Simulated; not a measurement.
# Al₂H₂ (triplet): PBE, BLYP, r2SCAN, B97M-V, PBE0, B3LYP over vertical spin and charge gaps, def2-QZVPP

How well do these functionals follow the top wave-function level for Al₂H₂ (triplet) over vertical spin and charge gaps?

Computed with an electronic-structure code, Gaussian basis. Level: def2-QZVPP, all electrons in the functionals.

The runs, in order: PBE, BLYP, r2SCAN, B97M-V, PBE0, B3LYP, at charge 0, triplet; charge 0, singlet; charge 0, quintet; charge 1, doublet; charge 1, quartet.

2 further runs of the same task are left out: 2 set aside as unsound or not needed.

## 1. The geometry

The geometry is a PBE0/def2-TZVP stationary point (not a proven minimum).

4 atoms, charge 0, spin multiplicity 3.

Atoms are counted from 1 here; the program's logs count them from 0.

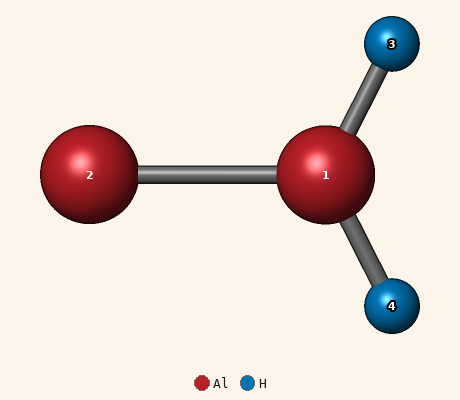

The structure; aluminium red, hydrogen blue; atoms are numbered from 1 in the order of the file.

No dispersion term is added; B97M-V holds VV10 nonlocal correlation. B3LYP takes the VWN-RPA correlation.

The geometry shown and the zero of energy belong to the point charge 0, triplet. The yardstick, UCCSD(T), and other wave-function levels (R restricted, U unrestricted, valence and pair active spaces) come from earlier runs.

## 2. PBE, charge 0, triplet

File in.yaml:

```yaml
crystal:
  periodic: [false, false, false]
  atoms:
    - {symbol: Al, position_ang: [0.000000, 0.000000, -1.200958]}
    - {symbol: Al, position_ang: [0.000000, 0.000000, 1.344142]}
    - {symbol: H, position_ang: [0.000000, 1.418400, -1.916458]}
    - {symbol: H, position_ang: [0.000000, -1.418400, -1.916458]}
basis:
  gaussian: {orbitals: "def2-QZVPP.json"}
magnetization: {spin_polarized: true, initial_magnetization: 2}
hamiltonian: {xc: {name: PBE}}
output: {orbitals: {seedname: orbitals}}
```

On the command line:

```sh
$ dft run in.yaml --threads 2 --pin off --events-out ev --progress --plain --max-ram 24576MiB --backend cuda --devices 0, --max-vram 18GiB
```

What it wrote (excerpt; [...] marks lines left out):

```text
Functional definition: PBE
  name "PBE"
  cite "Perdew, Burke & Ernzerhof, Phys. Rev. Lett. 77, 3865 (1996) doi:10.1103/PhysRevLett.77.3865"
  parent pbe
[...]
824 factors; their error is unknown
[...]
mean field -13217.23319470 eV, -485.7243609427 hartree, gradient 3.7e-5 eV, S^2 2.004728; 4 other end points of the search recorded, 0 dependent functions left out
reference -13217.23324994 eV, -485.7243629729 hartree; 15, 13 occupied and 185, 187 virtual orbitals, 824 factors
Total energy: -13217.23324994 eV, -485.7243629729 hartree
```

It took 7.5 s on 1 × H100 (card shared with other runs) with 2 threads of AMD EPYC 7R13, shared host; peak host memory 0.79 GiB.

From the report: ⟨S²⟩ of the determinant 2.005 (pure triplet: 2.00).

## 3. PBE, charge 0, singlet

in.yaml, as its differences from that of step 2:

```diff
@@ -9,3 +9,3 @@
   gaussian: {orbitals: "def2-QZVPP.json"}
-magnetization: {spin_polarized: true, initial_magnetization: 2}
+magnetization: {spin_polarized: true, initial_magnetization: 0}
 hamiltonian: {xc: {name: PBE}}
```

The command is unchanged.

What it wrote (excerpt; [...] marks lines left out):

```text
Functional definition: PBE
  name "PBE"
  cite "Perdew, Burke & Ernzerhof, Phys. Rev. Lett. 77, 3865 (1996) doi:10.1103/PhysRevLett.77.3865"
  parent pbe
[...]
824 factors; their error is unknown
[...]
mean field -13217.33654773 eV, -485.7281590968 hartree, gradient 3.4e-5 eV, S^2 0.688486; 14 other end points of the search recorded, 0 dependent functions left out
reference -13217.33659950 eV, -485.7281609990 hartree; 14, 14 occupied and 186, 186 virtual orbitals, 824 factors
Total energy: -13217.33659950 eV, -485.7281609990 hartree
```

Wall time 14 s (1 × H100 (card shared with other runs) with 2 threads of AMD EPYC 7R13, shared host); peak host memory 0.82 GiB.

From the report: ⟨S²⟩ of the determinant 0.688 (pure singlet: 0.00). The determinant is far from a pure spin state, so its energy mixes those of several spin states (harmless only where they are near-degenerate, as at dissociation).

From charge 0, triplet: -10.0 kJ/mol.

## 4. PBE, charge 0, quintet

in.yaml, as its differences from that of step 3:

```diff
@@ -9,3 +9,3 @@
   gaussian: {orbitals: "def2-QZVPP.json"}
-magnetization: {spin_polarized: true, initial_magnetization: 0}
+magnetization: {spin_polarized: true, initial_magnetization: 4}
 hamiltonian: {xc: {name: PBE}}
```

The command is unchanged.

What it wrote (excerpt; [...] marks lines left out):

```text
Functional definition: PBE
  name "PBE"
  cite "Perdew, Burke & Ernzerhof, Phys. Rev. Lett. 77, 3865 (1996) doi:10.1103/PhysRevLett.77.3865"
  parent pbe
[...]
824 factors; their error is unknown
[...]
mean field -13213.53788439 eV, -485.5885607936 hartree, gradient 5.6e-6 eV, S^2 6.001382; 8 other end points of the search recorded, 0 dependent functions left out
reference -13213.53794182 eV, -485.5885629043 hartree; 16, 12 occupied and 184, 188 virtual orbitals, 824 factors
Total energy: -13213.53794182 eV, -485.5885629043 hartree
```

Run time: 4.7 s. Hardware: 1 × H100 (card shared with other runs) with 2 threads of AMD EPYC 7R13, shared host; peak host memory 0.8 GiB.

From the report: ⟨S²⟩ of the determinant 6.001 (pure quintet: 6.00).

From charge 0, triplet: +356.5 kJ/mol.

## 5. PBE, charge 1, doublet

in.yaml, as its differences from that of step 4:

```diff
@@ -9,3 +9,4 @@
   gaussian: {orbitals: "def2-QZVPP.json"}
-magnetization: {spin_polarized: true, initial_magnetization: 4}
+total_charge: 1
+magnetization: {spin_polarized: true, initial_magnetization: 1}
 hamiltonian: {xc: {name: PBE}}
```

The command is unchanged.

What it wrote (excerpt; [...] marks lines left out):

```text
Functional definition: PBE
  name "PBE"
  cite "Perdew, Burke & Ernzerhof, Phys. Rev. Lett. 77, 3865 (1996) doi:10.1103/PhysRevLett.77.3865"
  parent pbe
[...]
824 factors; their error is unknown
[...]
mean field -13210.45500825 eV, -485.4752671853 hartree, gradient 4.3e-5 eV, S^2 0.754666; 3 other end points of the search recorded, 0 dependent functions left out
reference -13210.45505906 eV, -485.4752690526 hartree; 14, 13 occupied and 186, 187 virtual orbitals, 824 factors
Total energy: -13210.45505906 eV, -485.4752690526 hartree
```

Run time: 6.5 s. Hardware: 1 × H100 (card shared with other runs) with 2 threads of AMD EPYC 7R13, shared host; peak host memory 0.79 GiB.

From the report: ⟨S²⟩ of the determinant 0.755 (pure doublet: 0.75).

From charge 0, triplet: +654.0 kJ/mol.

## 6. PBE, charge 1, quartet

in.yaml, as its differences from that of step 5:

```diff
@@ -10,3 +10,3 @@
 total_charge: 1
-magnetization: {spin_polarized: true, initial_magnetization: 1}
+magnetization: {spin_polarized: true, initial_magnetization: 3}
 hamiltonian: {xc: {name: PBE}}
```

The command is unchanged.

What it wrote (excerpt; [...] marks lines left out):

```text
Functional definition: PBE
  name "PBE"
  cite "Perdew, Burke & Ernzerhof, Phys. Rev. Lett. 77, 3865 (1996) doi:10.1103/PhysRevLett.77.3865"
  parent pbe
[...]
824 factors; their error is unknown
[...]
mean field -13206.94209585 eV, -485.3461700355 hartree, gradient 3.0e-6 eV, S^2 3.758567; 19 other end points of the search recorded, 0 dependent functions left out
reference -13206.94215545 eV, -485.3461722258 hartree; 15, 12 occupied and 185, 188 virtual orbitals, 824 factors
Total energy: -13206.94215545 eV, -485.3461722258 hartree
```

It took 7 s on 1 × H100 (card shared with other runs) with 2 threads of AMD EPYC 7R13, shared host; peak host memory 0.83 GiB.

From the report: ⟨S²⟩ of the determinant 3.759 (pure quartet: 3.75).

From charge 0, triplet: +992.9 kJ/mol.

## 7. BLYP, charge 0, triplet

in.yaml, as its differences from that of step 6:

```diff
@@ -9,5 +9,3 @@
   gaussian: {orbitals: "def2-QZVPP.json"}
-total_charge: 1
-magnetization: {spin_polarized: true, initial_magnetization: 3}
-hamiltonian: {xc: {name: PBE}}
-output: {orbitals: {seedname: orbitals}}
+magnetization: {spin_polarized: true, initial_magnetization: 2}
+hamiltonian: {xc: {name: BLYP}}
```

Same command.

What it wrote (excerpt; [...] marks lines left out):

```text
Functional definition: BLYP
  name "BLYP"
  cite "Becke, Phys. Rev. A 38, 3098 (1988) doi:10.1103/PhysRevA.38.3098"
  cite "Lee, Yang & Parr, Phys. Rev. B 37, 785 (1988) doi:10.1103/PhysRevB.37.785"
[...]
824 factors; their error is unknown
[...]
mean field -13224.91898821 eV, -486.0068086445 hartree, gradient 4.4e-5 eV, S^2 2.003325; 4 other end points of the search recorded, 0 dependent functions left out
reference -13224.91930530 eV, -486.0068202974 hartree; 15, 13 occupied and 185, 187 virtual orbitals, 824 factors
Total energy: -13224.91930530 eV, -486.0068202974 hartree
```

Run time: 9.5 s. Hardware: 1 × H100 (card shared with other runs) with 2 threads of AMD EPYC 7R13, shared host; peak host memory 0.79 GiB.

From the report: ⟨S²⟩ of the determinant 2.003 (pure triplet: 2.00).

## 8. BLYP, charge 0, singlet

in.yaml, as its differences from that of step 7:

```diff
@@ -9,3 +9,3 @@
   gaussian: {orbitals: "def2-QZVPP.json"}
-magnetization: {spin_polarized: true, initial_magnetization: 2}
+magnetization: {spin_polarized: true, initial_magnetization: 0}
 hamiltonian: {xc: {name: BLYP}}
```

The command is unchanged.

What it wrote (excerpt; [...] marks lines left out):

```text
Functional definition: BLYP
  name "BLYP"
  cite "Becke, Phys. Rev. A 38, 3098 (1988) doi:10.1103/PhysRevA.38.3098"
  cite "Lee, Yang & Parr, Phys. Rev. B 37, 785 (1988) doi:10.1103/PhysRevB.37.785"
[...]
824 factors; their error is unknown
[...]
mean field -13225.12875342 eV, -486.0145173738 hartree, gradient 2.2e-5 eV, S^2 0.550786; 15 other end points of the search recorded, 0 dependent functions left out
reference -13225.12907459 eV, -486.0145291767 hartree; 14, 14 occupied and 186, 186 virtual orbitals, 824 factors
Total energy: -13225.12907459 eV, -486.0145291767 hartree
```

Wall time 11 s (1 × H100 (card shared with other runs) with 2 threads of AMD EPYC 7R13, shared host); peak host memory 0.81 GiB.

From the report: ⟨S²⟩ of the determinant 0.551 (pure singlet: 0.00). The determinant is far from a pure spin state, so its energy mixes those of several spin states (harmless only where they are near-degenerate, as at dissociation).

From charge 0, triplet: -20.2 kJ/mol.

## 9. BLYP, charge 0, quintet

in.yaml, as its differences from that of step 8:

```diff
@@ -9,3 +9,3 @@
   gaussian: {orbitals: "def2-QZVPP.json"}
-magnetization: {spin_polarized: true, initial_magnetization: 0}
+magnetization: {spin_polarized: true, initial_magnetization: 4}
 hamiltonian: {xc: {name: BLYP}}
```

Launched as before.

What it wrote (excerpt; [...] marks lines left out):

```text
Functional definition: BLYP
  name "BLYP"
  cite "Becke, Phys. Rev. A 38, 3098 (1988) doi:10.1103/PhysRevA.38.3098"
  cite "Lee, Yang & Parr, Phys. Rev. B 37, 785 (1988) doi:10.1103/PhysRevB.37.785"
[...]
824 factors; their error is unknown
[...]
mean field -13220.87917015 eV, -485.8583480693 hartree, gradient 7.9e-6 eV, S^2 6.001554; 8 other end points of the search recorded, 0 dependent functions left out
reference -13220.87949126 eV, -485.8583598698 hartree; 16, 12 occupied and 184, 188 virtual orbitals, 824 factors
Total energy: -13220.87949126 eV, -485.8583598698 hartree
```

It took 6 s on 1 × H100 (card shared with other runs) with 2 threads of AMD EPYC 7R13, shared host; peak host memory 0.79 GiB.

From the report: ⟨S²⟩ of the determinant 6.002 (pure quintet: 6.00).

From charge 0, triplet: +389.8 kJ/mol.

## 10. BLYP, charge 1, doublet

in.yaml, as its differences from that of step 9:

```diff
@@ -9,3 +9,4 @@
   gaussian: {orbitals: "def2-QZVPP.json"}
-magnetization: {spin_polarized: true, initial_magnetization: 4}
+total_charge: 1
+magnetization: {spin_polarized: true, initial_magnetization: 1}
 hamiltonian: {xc: {name: BLYP}}
```

The command is unchanged.

What it wrote (excerpt; [...] marks lines left out):

```text
Functional definition: BLYP
  name "BLYP"
  cite "Becke, Phys. Rev. A 38, 3098 (1988) doi:10.1103/PhysRevA.38.3098"
  cite "Lee, Yang & Parr, Phys. Rev. B 37, 785 (1988) doi:10.1103/PhysRevB.37.785"
[...]
824 factors; their error is unknown
[...]
mean field -13218.41766594 eV, -485.7678894580 hartree, gradient 4.8e-5 eV, S^2 0.753889; 4 other end points of the search recorded, 0 dependent functions left out
reference -13218.41800200 eV, -485.7679018080 hartree; 14, 13 occupied and 186, 187 virtual orbitals, 824 factors
Total energy: -13218.41800200 eV, -485.7679018080 hartree
```

Run time: 5.5 s. Hardware: 1 × H100 (card shared with other runs) with 2 threads of AMD EPYC 7R13, shared host; peak host memory 0.79 GiB.

From the report: ⟨S²⟩ of the determinant 0.754 (pure doublet: 0.75).

From charge 0, triplet: +627.3 kJ/mol.

## 11. BLYP, charge 1, quartet

in.yaml, as its differences from that of step 10:

```diff
@@ -10,3 +10,3 @@
 total_charge: 1
-magnetization: {spin_polarized: true, initial_magnetization: 1}
+magnetization: {spin_polarized: true, initial_magnetization: 3}
 hamiltonian: {xc: {name: BLYP}}
```

Launched as before.

What it wrote (excerpt; [...] marks lines left out):

```text
Functional definition: BLYP
  name "BLYP"
  cite "Becke, Phys. Rev. A 38, 3098 (1988) doi:10.1103/PhysRevA.38.3098"
  cite "Lee, Yang & Parr, Phys. Rev. B 37, 785 (1988) doi:10.1103/PhysRevB.37.785"
[...]
824 factors; their error is unknown
[...]
mean field -13214.72491494 eV, -485.6321833616 hartree, gradient 3.4e-6 eV, S^2 3.759529; 15 other end points of the search recorded, 0 dependent functions left out
reference -13214.72524789 eV, -485.6321955976 hartree; 15, 12 occupied and 185, 188 virtual orbitals, 824 factors
Total energy: -13214.72524789 eV, -485.6321955976 hartree
```

Run time: 8.5 s. Hardware: 1 × H100 (card shared with other runs) with 2 threads of AMD EPYC 7R13, shared host; peak host memory 0.83 GiB.

From the report: ⟨S²⟩ of the determinant 3.760 (pure quartet: 3.75).

From charge 0, triplet: +983.6 kJ/mol.

## 12. r2SCAN, charge 0, triplet

in.yaml, as its differences from that of step 11:

```diff
@@ -9,4 +9,3 @@
   gaussian: {orbitals: "def2-QZVPP.json"}
-total_charge: 1
-magnetization: {spin_polarized: true, initial_magnetization: 3}
-hamiltonian: {xc: {name: BLYP}}
+magnetization: {spin_polarized: true, initial_magnetization: 2}
+hamiltonian: {xc: {name: r2SCAN}}
```

Same command.

What it wrote (excerpt; [...] marks lines left out):

```text
Functional definition: r2SCAN
  name "r2SCAN"
  cite "Furness, Kaplan, Ning, Perdew & Sun, J. Phys. Chem. Lett. 11, 8208 (2020) doi:10.1021/acs.jpclett.0c02405"
  cite "Furness, Kaplan, Ning, Perdew & Sun, J. Phys. Chem. Lett. 11, 9248 (2020) doi:10.1021/acs.jpclett.0c03077"
  parent r2scan
[...]
824 factors; their error is unknown
[...]
mean field -13223.18128210 eV, -485.9429491231 hartree, gradient 2.9e-5 eV, S^2 2.011916; 5 other end points of the search recorded, 0 dependent functions left out
reference -13223.18130992 eV, -485.9429501453 hartree; 15, 13 occupied and 185, 187 virtual orbitals, 824 factors
Total energy: -13223.18130992 eV, -485.9429501453 hartree
```

It took 13 s on 1 × H100 (card shared with other runs) with 2 threads of AMD EPYC 7R13, shared host; peak host memory 0.83 GiB.

From the report: ⟨S²⟩ of the determinant 2.012 (pure triplet: 2.00).

## 13. r2SCAN, charge 0, singlet

in.yaml, as its differences from that of step 12:

```diff
@@ -9,3 +9,3 @@
   gaussian: {orbitals: "def2-QZVPP.json"}
-magnetization: {spin_polarized: true, initial_magnetization: 2}
+magnetization: {spin_polarized: true, initial_magnetization: 0}
 hamiltonian: {xc: {name: r2SCAN}}
```

Launched as before.

What it wrote (excerpt; [...] marks lines left out):

```text
Functional definition: r2SCAN
  name "r2SCAN"
  cite "Furness, Kaplan, Ning, Perdew & Sun, J. Phys. Chem. Lett. 11, 8208 (2020) doi:10.1021/acs.jpclett.0c02405"
  cite "Furness, Kaplan, Ning, Perdew & Sun, J. Phys. Chem. Lett. 11, 9248 (2020) doi:10.1021/acs.jpclett.0c03077"
  parent r2scan
[...]
824 factors; their error is unknown
[...]
mean field -13223.25866964 eV, -485.9457930626 hartree, gradient 1.6e-5 eV, S^2 0.834996; 15 other end points of the search recorded, 0 dependent functions left out
reference -13223.25869665 eV, -485.9457940552 hartree; 14, 14 occupied and 186, 186 virtual orbitals, 824 factors
Total energy: -13223.25869665 eV, -485.9457940552 hartree
```

Run time: 20 s. Hardware: 1 × H100 (card shared with other runs) with 2 threads of AMD EPYC 7R13, shared host; peak host memory 0.84 GiB.

From the report: ⟨S²⟩ of the determinant 0.835 (pure singlet: 0.00). The determinant is far from a pure spin state, so its energy mixes those of several spin states (harmless only where they are near-degenerate, as at dissociation).

From charge 0, triplet: -7.5 kJ/mol.

## 14. r2SCAN, charge 0, quintet

in.yaml, as its differences from that of step 13:

```diff
@@ -9,3 +9,3 @@
   gaussian: {orbitals: "def2-QZVPP.json"}
-magnetization: {spin_polarized: true, initial_magnetization: 0}
+magnetization: {spin_polarized: true, initial_magnetization: 4}
 hamiltonian: {xc: {name: r2SCAN}}
```

Launched as before.

What it wrote (excerpt; [...] marks lines left out):

```text
Functional definition: r2SCAN
  name "r2SCAN"
  cite "Furness, Kaplan, Ning, Perdew & Sun, J. Phys. Chem. Lett. 11, 8208 (2020) doi:10.1021/acs.jpclett.0c02405"
  cite "Furness, Kaplan, Ning, Perdew & Sun, J. Phys. Chem. Lett. 11, 9248 (2020) doi:10.1021/acs.jpclett.0c03077"
  parent r2scan
[...]
824 factors; their error is unknown
[...]
mean field -13219.85667514 eV, -485.8207720707 hartree, gradient 2.5e-5 eV, S^2 6.003584; 3 other end points of the search recorded, 0 dependent functions left out
reference -13219.85670260 eV, -485.8207730797 hartree; 16, 12 occupied and 184, 188 virtual orbitals, 824 factors
Total energy: -13219.85670260 eV, -485.8207730797 hartree
```

It took 6 s on 1 × H100 (card shared with other runs) with 2 threads of AMD EPYC 7R13, shared host; peak host memory 0.83 GiB.

From the report: ⟨S²⟩ of the determinant 6.004 (pure quintet: 6.00).

From charge 0, triplet: +320.8 kJ/mol.

## 15. r2SCAN, charge 1, doublet

in.yaml, as its differences from that of step 14:

```diff
@@ -9,3 +9,4 @@
   gaussian: {orbitals: "def2-QZVPP.json"}
-magnetization: {spin_polarized: true, initial_magnetization: 4}
+total_charge: 1
+magnetization: {spin_polarized: true, initial_magnetization: 1}
 hamiltonian: {xc: {name: r2SCAN}}
```

The command is unchanged.

What it wrote (excerpt; [...] marks lines left out):

```text
Functional definition: r2SCAN
  name "r2SCAN"
  cite "Furness, Kaplan, Ning, Perdew & Sun, J. Phys. Chem. Lett. 11, 8208 (2020) doi:10.1021/acs.jpclett.0c02405"
  cite "Furness, Kaplan, Ning, Perdew & Sun, J. Phys. Chem. Lett. 11, 9248 (2020) doi:10.1021/acs.jpclett.0c03077"
  parent r2scan
[...]
824 factors; their error is unknown
[...]
mean field -13216.29908963 eV, -485.6900332148 hartree, gradient 2.9e-5 eV, S^2 0.762246; 1 other end points of the search recorded, 0 dependent functions left out
reference -13216.29910901 eV, -485.6900339267 hartree; 14, 13 occupied and 186, 187 virtual orbitals, 824 factors
Total energy: -13216.29910901 eV, -485.6900339267 hartree
```

It took 4.8 s on 1 × H100 (card shared with other runs) with 2 threads of AMD EPYC 7R13, shared host; peak host memory 0.82 GiB.

From the report: ⟨S²⟩ of the determinant 0.762 (pure doublet: 0.75).

From charge 0, triplet: +664.0 kJ/mol.

## 16. r2SCAN, charge 1, quartet

in.yaml, as its differences from that of step 15:

```diff
@@ -10,3 +10,3 @@
 total_charge: 1
-magnetization: {spin_polarized: true, initial_magnetization: 1}
+magnetization: {spin_polarized: true, initial_magnetization: 3}
 hamiltonian: {xc: {name: r2SCAN}}
```

Launched as before.

What it wrote (excerpt; [...] marks lines left out):

```text
Functional definition: r2SCAN
  name "r2SCAN"
  cite "Furness, Kaplan, Ning, Perdew & Sun, J. Phys. Chem. Lett. 11, 8208 (2020) doi:10.1021/acs.jpclett.0c02405"
  cite "Furness, Kaplan, Ning, Perdew & Sun, J. Phys. Chem. Lett. 11, 9248 (2020) doi:10.1021/acs.jpclett.0c03077"
  parent r2scan
[...]
824 factors; their error is unknown
[...]
mean field -13213.00378209 eV, -485.5689328962 hartree, gradient 4.6e-6 eV, S^2 3.755763; 14 other end points of the search recorded, 0 dependent functions left out
reference -13213.00380338 eV, -485.5689336785 hartree; 15, 12 occupied and 185, 188 virtual orbitals, 824 factors
Total energy: -13213.00380338 eV, -485.5689336785 hartree
```

It took 11 s on 1 × H100 (card shared with other runs) with 2 threads of AMD EPYC 7R13, shared host; peak host memory 0.86 GiB.

From the report: ⟨S²⟩ of the determinant 3.756 (pure quartet: 3.75).

From charge 0, triplet: +982.0 kJ/mol.

## 17. B97M-V, charge 0, triplet

in.yaml, as its differences from that of step 16:

```diff
@@ -9,4 +9,3 @@
   gaussian: {orbitals: "def2-QZVPP.json"}
-total_charge: 1
-magnetization: {spin_polarized: true, initial_magnetization: 3}
-hamiltonian: {xc: {name: r2SCAN}}
+magnetization: {spin_polarized: true, initial_magnetization: 2}
+hamiltonian: {xc: {name: B97M-V}}
```

The command is unchanged.

What it wrote (excerpt; [...] marks lines left out):

```text
Functional definition: B97M-V
  name "B97M-V"
  cite "Mardirossian & Head-Gordon, J. Chem. Phys. 142, 074111 (2015) doi:10.1063/1.4907719"
  cite "Becke, J. Chem. Phys. 107, 8554 (1997) doi:10.1063/1.475007"
  cite "Vydrov & Van Voorhis, J. Chem. Phys. 133, 244103 (2010) doi:10.1063/1.3521275"
  # Of w^i u^j: cxij and so on, Table III.
[...]
  gx(w, u) = cx00 + cx01*u + cx02*u^2 + (cx10 + cx11*u)*w
[...]
  gos(w, u) = cos00 + cos01*u + cos03*u^3 + cos10*w + cos32*w^3*u^2
[...]
      + integral(e_c_pw_mod_opposite_spin*gos(b97_w_opposite, b97_u_opposite)) + vv10(b, c)
824 factors; their error is unknown
[...]
mean field -13221.63090625 eV, -485.8859738614 hartree, gradient 2.0e-5 eV, S^2 2.004419; 4 other end points of the search recorded, 0 dependent functions left out
reference -13221.63098576 eV, -485.8859767834 hartree; 15, 13 occupied and 185, 187 virtual orbitals, 824 factors
Total energy: -13221.63098576 eV, -485.8859767834 hartree
```

It took 7.5 s on 1 × H100 (card shared with other runs) with 2 threads of AMD EPYC 7R13, shared host; peak host memory 0.89 GiB.

From the report: ⟨S²⟩ of the determinant 2.004 (pure triplet: 2.00).

(Part 1 of 2 ends here.)
